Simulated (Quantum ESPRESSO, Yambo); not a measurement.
# Beyond one shot: RbBr (Fm-3m), part 2 of 2

Aim: iterate the self-energy on RbBr (Fm-3m) and follow the gap from cycle to cycle.

Quantum ESPRESSO 7.5 and Yambo 5.3.0; PBE and many-body steps on it, plane waves. Known limits of the many-body steps: not at the basis limit; no spin-orbit coupling.

So far. Step 5 (evGW0, cycle 1): Against G0W0 in Yambo (4×4×4 mesh, 195 bands, screening to 197.3 eV, Godby-Needs plasmon pole), the gap moves by +0.233 eV. Step 6 (evGW0, cycle 2): Against the cycle before, the gap moves by +0.016 eV.

The database entry behind the starting cell differs from later determinations by our own check (about 0.5 % short), so it need not match the best structure at ambient conditions.

## (7) evGW0, cycle 3

Level of this step: evGW0 on PBE, plane waves, norm-conserving pseudopotentials (Yambo).

The input, gw5.in:

```
HF_and_locXC
gw0
dyson
ppa
em1d
rim_cut
RandQpts= 1000000
RandGvec= 1 RL
EXXRLvcs= 76 Ry
VXCRLvcs= 304 Ry
Chimod= "HARTREE"
% BndsRnXp
 1 | 195 |
%
NGsBlkXp= 14.5 Ry
% LongDrXp
 1 | 1 | 1 |
%
% GbndRnge
 1 | 195 |
%
DysSolver= "n"
ExtendOut
PPAPntXp= 27.21138 eV
% QPkrange
 1 | 8 | 10 | 16 |
%
GfnQPdb= "E < ./gw4_fix/ndb.QP"
```

The run is started by

```console
OMP_NUM_THREADS=1 mpirun -n 16 yambo -F gw5.in -J gw5,gw1_W -C gw5 > gw5.log
```

Output:

```text
 Yambo, version 5.3.0

 [02] CORE Variables Setup
 =========================

  [... cell, symmetries and grids as in the set-up ...]

  [02.05] Energies & Occupations
  ==============================

  [X] === General ===
  [X] Electronic Temperature                        :  0.000000  0.000000 [eV K]
  [X] Bosonic    Temperature                        :  0.000000  0.000000 [eV K]
  [X] Finite Temperature mode                       : no
  [X] El. density                                   :  0.32300E+24 [cm-3]
[...]
Sx RL components                                 :   6081

   QP @ state[ 1 ] K range                          :   1   8
   QP @ state[ 1 ] b range                          :  10  16
   GF energies kind                                 : Perdew, Burke & Ernzerhof(X)+Perdew, Burke & Ernzerhof(C)+ E < ./gw2/ndb.QP + @E Fit+ E < ./gw3_fix/
   GF WF`s kind                                     : Perdew, Burke & Ernzerhof(X)+Perdew, Burke & Ernzerhof(C)
   Xs energies kind                                 : Perdew, Burke & Ernzerhof(X)+Perdew, Burke & Ernzerhof(C)
   Xs WF`s kind                                     : Perdew, Burke & Ernzerhof(X)+Perdew, Burke & Ernzerhof(C)

 [13] Game Over & Game summary
```

This step gave:

- quasiparticle gap on the mesh: 7.818 eV
- gap of the density functional on the mesh: 4.364 eV
- k of the valence top: 0, 0, 0
- k of the conduction bottom: 0, 0, 0
- least direct quasiparticle gap on the computed points: 7.818 eV

Against the cycle before, the gap moves by +0.001 eV.

The program's own table gives 8.154 eV, which is too large where the input levels are shifted: this version takes Σc at the unshifted level E₀, yet steps from the shifted one. The value above is the Newton step from E₀, E₀ + Z(Σc + Σx − Vxc), rebuilt from the printed columns.

## (8) evGW, cycle 1

This step: evGW on PBE, plane waves, norm-conserving pseudopotentials.

gw6.in, as its differences from gw5.in of step 7:

```diff
@@ -27,2 +27,3 @@
 %
-GfnQPdb= "E < ./gw4_fix/ndb.QP"
+GfnQPdb= "E < ./gw2/ndb.QP"
+XfnQPdb= "E < ./gw2/ndb.QP"
```

The run is started by

```console
OMP_NUM_THREADS=1 mpirun -n 16 yambo -F gw6.in -J gw6 -C gw6 > gw6.log
```

Output:

```text
 Yambo, version 5.3.0

 [02] CORE Variables Setup
 =========================

  [... cell, symmetries and grids as in the set-up ...]

  [02.05] Energies & Occupations
  ==============================

  [X] === General ===
  [X] Electronic Temperature                        :  0.000000  0.000000 [eV K]
  [X] Bosonic    Temperature                        :  0.000000  0.000000 [eV K]
  [X] Finite Temperature mode                       : no
  [X] El. density                                   :  0.32300E+24 [cm-3]
[...]
Sx RL components                                 :   6081

   QP @ state[ 1 ] K range                          :   1   8
   QP @ state[ 1 ] b range                          :  10  16
   GF energies kind                                 : Perdew, Burke & Ernzerhof(X)+Perdew, Burke & Ernzerhof(C)+ E < ./gw2/ndb.QP + @E Fit
   GF WF`s kind                                     : Perdew, Burke & Ernzerhof(X)+Perdew, Burke & Ernzerhof(C)
   Xs energies kind                                 : Perdew, Burke & Ernzerhof(X)+Perdew, Burke & Ernzerhof(C)
   Xs WF`s kind                                     : Perdew, Burke & Ernzerhof(X)+Perdew, Burke & Ernzerhof(C)

 [15] Game Over & Game summary
```

This step gave:

- quasiparticle gap on the mesh: 8.411 eV
- gap of the density functional on the mesh: 4.364 eV
- k of the valence top: 0, 0, 0
- k of the conduction bottom: 0, 0, 0
- least direct quasiparticle gap on the computed points: 8.411 eV

Against G0W0 in Yambo (4×4×4 mesh, 195 bands, screening to 197.3 eV, Godby-Needs plasmon pole), the gap moves by +0.843 eV.

The program's own table gives 8.666 eV, which is too large where the input levels are shifted: this version takes Σc at the unshifted level E₀, yet steps from the shifted one. The value above is the Newton step from E₀, E₀ + Z(Σc + Σx − Vxc), rebuilt from the printed columns.

## (9) evGW, cycle 2

gw7.in, as its differences from gw6.in of step 8:

```diff
@@ -27,3 +27,3 @@
 %
-GfnQPdb= "E < ./gw2/ndb.QP"
-XfnQPdb= "E < ./gw2/ndb.QP"
+GfnQPdb= "E < ./gw6_fix/ndb.QP"
+XfnQPdb= "E < ./gw6_fix/ndb.QP"
```

The run is started by

```console
OMP_NUM_THREADS=1 mpirun -n 16 yambo -F gw7.in -J gw7 -C gw7 > gw7.log
```

Output:

```text
 Yambo, version 5.3.0

 [02] CORE Variables Setup
 =========================

  [... cell, symmetries and grids as in the set-up ...]

  [02.05] Energies & Occupations
  ==============================

  [X] === General ===
  [X] Electronic Temperature                        :  0.000000  0.000000 [eV K]
  [X] Bosonic    Temperature                        :  0.000000  0.000000 [eV K]
  [X] Finite Temperature mode                       : no
  [X] El. density                                   :  0.32300E+24 [cm-3]
[...]
Sx RL components                                 :   6081

   QP @ state[ 1 ] K range                          :   1   8
   QP @ state[ 1 ] b range                          :  10  16
   GF energies kind                                 : Perdew, Burke & Ernzerhof(X)+Perdew, Burke & Ernzerhof(C)+ E < ./gw2/ndb.QP + @E Fit+ E < ./gw6_fix/
   GF WF`s kind                                     : Perdew, Burke & Ernzerhof(X)+Perdew, Burke & Ernzerhof(C)
   Xs energies kind                                 : Perdew, Burke & Ernzerhof(X)+Perdew, Burke & Ernzerhof(C)
   Xs WF`s kind                                     : Perdew, Burke & Ernzerhof(X)+Perdew, Burke & Ernzerhof(C)

 [15] Game Over & Game summary
```

This step gave:

- quasiparticle gap on the mesh: 8.590 eV
- gap of the density functional on the mesh: 4.364 eV
- k of the valence top: 0, 0, 0
- k of the conduction bottom: 0, 0, 0
- least direct quasiparticle gap on the computed points: 8.590 eV

Against the cycle before, the gap moves by +0.179 eV.

The program's own table gives 8.881 eV, which is too large where the input levels are shifted: this version takes Σc at the unshifted level E₀, yet steps from the shifted one. The value above is the Newton step from E₀, E₀ + Z(Σc + Σx − Vxc), rebuilt from the printed columns.

## (10) evGW, cycle 3

gw8.in, as its differences from gw7.in of step 9:

```diff
@@ -27,3 +27,3 @@
 %
-GfnQPdb= "E < ./gw6_fix/ndb.QP"
-XfnQPdb= "E < ./gw6_fix/ndb.QP"
+GfnQPdb= "E < ./gw7_fix/ndb.QP"
+XfnQPdb= "E < ./gw7_fix/ndb.QP"
```

The run is started by

```console
OMP_NUM_THREADS=1 mpirun -n 16 yambo -F gw8.in -J gw8 -C gw8 > gw8.log
```

Output:

```text
 Yambo, version 5.3.0

 [02] CORE Variables Setup
 =========================

  [... cell, symmetries and grids as in the set-up ...]

  [02.05] Energies & Occupations
  ==============================

  [X] === General ===
  [X] Electronic Temperature                        :  0.000000  0.000000 [eV K]
  [X] Bosonic    Temperature                        :  0.000000  0.000000 [eV K]
  [X] Finite Temperature mode                       : no
  [X] El. density                                   :  0.32300E+24 [cm-3]
[...]
Sx RL components                                 :   6081

   QP @ state[ 1 ] K range                          :   1   8
   QP @ state[ 1 ] b range                          :  10  16
   GF energies kind                                 : Perdew, Burke & Ernzerhof(X)+Perdew, Burke & Ernzerhof(C)+ E < ./gw2/ndb.QP + @E Fit+ E < ./gw6_fix/
   GF WF`s kind                                     : Perdew, Burke & Ernzerhof(X)+Perdew, Burke & Ernzerhof(C)
   Xs energies kind                                 : Perdew, Burke & Ernzerhof(X)+Perdew, Burke & Ernzerhof(C)
   Xs WF`s kind                                     : Perdew, Burke & Ernzerhof(X)+Perdew, Burke & Ernzerhof(C)

 [15] Game Over & Game summary
```

This step gave:

- quasiparticle gap on the mesh: 8.626 eV
- gap of the density functional on the mesh: 4.364 eV
- k of the valence top: 0, 0, 0
- k of the conduction bottom: 0, 0, 0
- least direct quasiparticle gap on the computed points: 8.626 eV

Against the cycle before, the gap moves by +0.036 eV.

The program's own table gives 8.923 eV, which is too large where the input levels are shifted: this version takes Σc at the unshifted level E₀, yet steps from the shifted one. The value above is the Newton step from E₀, E₀ + Z(Σc + Σx − Vxc), rebuilt from the printed columns.

## (11) evGW, cycle 4

gw9.in, as its differences from gw8.in of step 10:

```diff
@@ -27,3 +27,3 @@
 %
-GfnQPdb= "E < ./gw7_fix/ndb.QP"
-XfnQPdb= "E < ./gw7_fix/ndb.QP"
+GfnQPdb= "E < ./gw8_fix/ndb.QP"
+XfnQPdb= "E < ./gw8_fix/ndb.QP"
```

The run is started by

```console
OMP_NUM_THREADS=1 mpirun -n 16 yambo -F gw9.in -J gw9 -C gw9 > gw9.log
```

Output:

```text
 Yambo, version 5.3.0

 [02] CORE Variables Setup
 =========================

  [... cell, symmetries and grids as in the set-up ...]

  [02.05] Energies & Occupations
  ==============================

  [X] === General ===
  [X] Electronic Temperature                        :  0.000000  0.000000 [eV K]
  [X] Bosonic    Temperature                        :  0.000000  0.000000 [eV K]
  [X] Finite Temperature mode                       : no
  [X] El. density                                   :  0.32300E+24 [cm-3]
[...]
Sx RL components                                 :   6081

   QP @ state[ 1 ] K range                          :   1   8
   QP @ state[ 1 ] b range                          :  10  16
   GF energies kind                                 : Perdew, Burke & Ernzerhof(X)+Perdew, Burke & Ernzerhof(C)+ E < ./gw2/ndb.QP + @E Fit+ E < ./gw6_fix/
   GF WF`s kind                                     : Perdew, Burke & Ernzerhof(X)+Perdew, Burke & Ernzerhof(C)
   Xs energies kind                                 : Perdew, Burke & Ernzerhof(X)+Perdew, Burke & Ernzerhof(C)
   Xs WF`s kind                                     : Perdew, Burke & Ernzerhof(X)+Perdew, Burke & Ernzerhof(C)

 [15] Game Over & Game summary
```

Numbers from this step:

```
quasiparticle gap on the mesh                         : 8.633 eV
gap of the density functional on the mesh             : 4.364 eV
k of the valence top                                  : 0, 0, 0
k of the conduction bottom                            : 0, 0, 0
least direct quasiparticle gap on the computed points : 8.633 eV
```

Against the cycle before, the gap moves by +0.008 eV.

The program's own table gives 8.932 eV, which is too large where the input levels are shifted: this version takes Σc at the unshifted level E₀, yet steps from the shifted one. The value above is the Newton step from E₀, E₀ + Z(Σc + Σx − Vxc), rebuilt from the printed columns.

## (12) The runs together

| run | mesh | bands | screening cutoff (eV) | DFT gap (eV) | gap on the mesh (eV) | direct (eV) |
| --- | --- | --- | --- | --- | --- | --- |
| G0W0 | 4×4×4 | 195 | 197.3 | 4.364 | 7.568 | 7.568 |
| evGW0, cycle 1 | 4×4×4 | 195 | 197.3 | 4.364 | 7.801 | 7.801 |
| evGW0, cycle 2 | 4×4×4 | 195 | 197.3 | 4.364 | 7.817 | 7.817 |
| evGW0, cycle 3 | 4×4×4 | 195 | 197.3 | 4.364 | 7.818 | 7.818 |
| evGW, cycle 1 | 4×4×4 | 195 | 197.3 | 4.364 | 8.411 | 8.411 |
| evGW, cycle 2 | 4×4×4 | 195 | 197.3 | 4.364 | 8.590 | 8.590 |
| evGW, cycle 3 | 4×4×4 | 195 | 197.3 | 4.364 | 8.626 | 8.626 |
| evGW, cycle 4 | 4×4×4 | 195 | 197.3 | 4.364 | 8.633 | 8.633 |

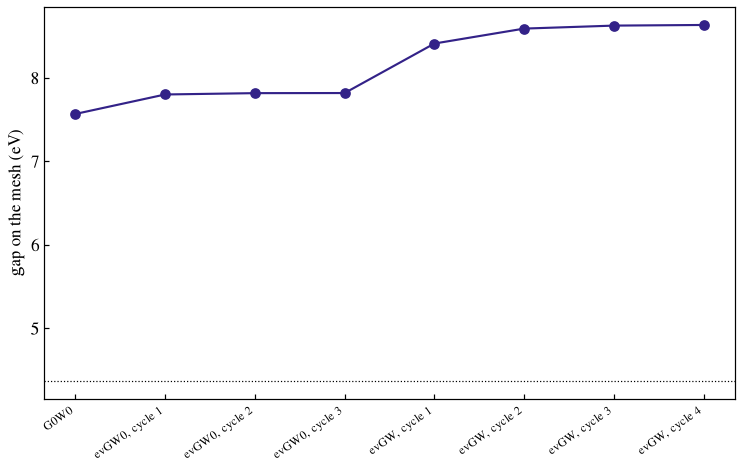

The gap through the cycles; the dotted line is the starting gap.

## (13) Summary of results

| Property | Result |
| --- | --- |
| G0W0 | 7.568 eV |
| evGW0, cycle 1 | 7.801 eV |
| evGW0, cycle 2 | 7.817 eV |
| evGW0, cycle 3 | 7.818 eV |
| evGW, cycle 1 | 8.411 eV |
| evGW, cycle 2 | 8.590 eV |
| evGW, cycle 3 | 8.626 eV |
| evGW, cycle 4 | 8.633 eV |
| known limits | not at the basis limit; no spin-orbit coupling |

**Reading.** evGW0 ends at 7.82 eV, +0.25 eV from G0W0, after 3 cycles; the last moved the gap by 0.001 eV. evGW ends at 8.63 eV, +1.07 eV from G0W0, after 4 cycles; the last moved the gap by 0.008 eV. Bands and cutoff are finite, so the gap is not at the basis limit. The miss can reach some tenths of an eV and take either sign; the mesh is an error of its own. The many-body steps are scalar-relativistic: spin-orbit coupling is not in them.

[Paths, hosts, dates, memory and timing lines, banners, echoed tables and standing remarks are left out of the program output.]

[Logs are printed without paths, hosts, clocks, repeated set-up lines and the standing remarks that a program may print on its own settings, such as how far it seeks lower states.]

[Runs of the session that timed out or met a known fault of the program may be left out.]

[Hosts, paths, dates, database ids (printed as entryN), source tags and the programs' standing remarks are cut or masked in the printed files.]
